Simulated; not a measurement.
# Ga2Cu: from a guess to a relaxed structure

Where does this trial cell of Ga2Cu go when cell and atoms are let free?

Program: an electronic-structure code. Level of theory: DFT PBE, scalar-relativistic, plane waves, PAW. These are calculated values, not measurements.

### 1 The system as given

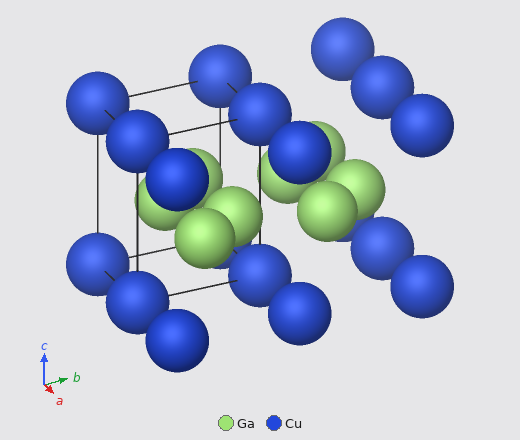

The starting structure, seen slightly off an axis (gallium green, copper blue). 2×2×1 cells are drawn. Atoms on the faces are drawn again on the opposite ones.

Coordinates:

```
CELL_PARAMETERS angstrom
3.96548 0.00000 0.00000
-1.98274 3.43420 0.00000
0.00000 0.00000 3.88243
ATOMIC_POSITIONS crystal
Ga 0.33333 0.66667 0.50000
Ga 0.66667 0.33333 0.50000
Cu 0.00000 0.00000 0.00000
```

The cell is invented: species swapped into a database cell of YSi2 (P6/mmm, No. 191), with Cu on the Y sites and Ga on the Si sites. Its size is a rough estimate.

### 2 A first look at the guess

input.yaml reads:

```yaml
crystal:
  lattice:
    - [3.96547526, 0.0, 0.0]
    - [-1.98273763, 3.43420231, 0.0]
    - [0.0, 0.0, 3.88242627]
  atoms:
    - { symbol: Ga, position: [0.33333333, 0.66666667, 0.5] }
    - { symbol: Ga, position: [0.66666667, 0.33333333, 0.5] }
    - { symbol: Cu, position: [0.0, 0.0, 0.0] }
basis:
  ecutwfc: 420
kpoints:
  mp_grid: { grid: [6, 6, 4] }
hamiltonian:
  xc: pbe
scf:
  occupations: { method: gaussian, width: 0.1 }
  lower_state_search: "off"
output:
  forces: true
  stress: true
  eigenvalues: true
```

On the command line:

```sh
dft run input.yaml --threads 1 --pin off --max-ram 2560MiB --backend cpu --events-out ev --progress --plain --runs-dir out
```

What it wrote (excerpt; [...] marks lines left out):

```text
Warning: RAYON_NUM_THREADS=1 ignored (pool sized by the plan → 1); use --threads N
[...]
Pseudopotentials: kind: paw
Pseudopotential: Ga, paw, valence charge 13, recommended cutoff 420 eV (normal), Ga.paw
Pseudopotential: Cu, paw, valence charge 19, recommended cutoff 420 eV (normal), Cu.paw
Functional definition: PBE
[...]
Crystal: 3 atoms, lattice volume = 52.872 Å³
Basis set: ecut = 420 eV, 1057 PW (Γ), exchange–correlation on 54×54×54 points (8 copies of the dense FFT grid, shifted against one another)
Bands: 27, of which v1, the nominal top of the filled ones, is band 23 counted from 1 (22 counted from 0)
Symmetry: 24 space group operations
Space group: P6/mmm (ITA 191), of the structure as read, at distance tolerance 3.8e-5 Å
[...]
SCF iter   7: F=-14189.801661 eV  HF=-14189.801661 eV  |F-HF|=9.33e-8  |Δ(HF+E_count)|=   3.36e-8  Δρ=1.08e-5  dr2=4.31e-8  ethr=2.22e-10  ⟨swp⟩=5.1  Hψ=2235  notcnv=0
[...]
SCF converged after 7 iterations
Free energy (F): -14189.801661 eV
[...]
E sigma→0 (E₀):  -14189.798663 eV
Entropy (-TS):   -0.005996 eV (-1.999 meV/atom)
Fermi energy:    10.067096 eV
[...]
--- Forces (eV/Å), atoms counted from 1 ---
  atom   1  Ga     0.00000000     0.00000000     0.00000000
  atom   2  Ga     0.00000000    -0.00000000     0.00000000
  atom   3  Cu    -0.00000000    -0.00000000     0.00000000
[...]
--- Stress (GPa, compression-positive) ---
       13.611506       0.000000       0.000000
        0.000000      13.611506       0.000000
        0.000000       0.000000     -10.035733
  P = ⅓ Tr σ = 5.7291 GPa (57.291 kbar)
--- Band table (eV; the first three rows and the last of 21) ---
[... band rows left out ...]
[...]
```

Run time: 2 s. Hardware: 1 thread of Arm Neoverse V1, shared host; peak memory 0.32 GiB.

The probe gives pressure 5.7 GPa, largest force 0.00 eV/Å, gap on this mesh none (metal). A guess like this is first relaxed loosely on the coarse mesh.

[end of part 1 of 4]
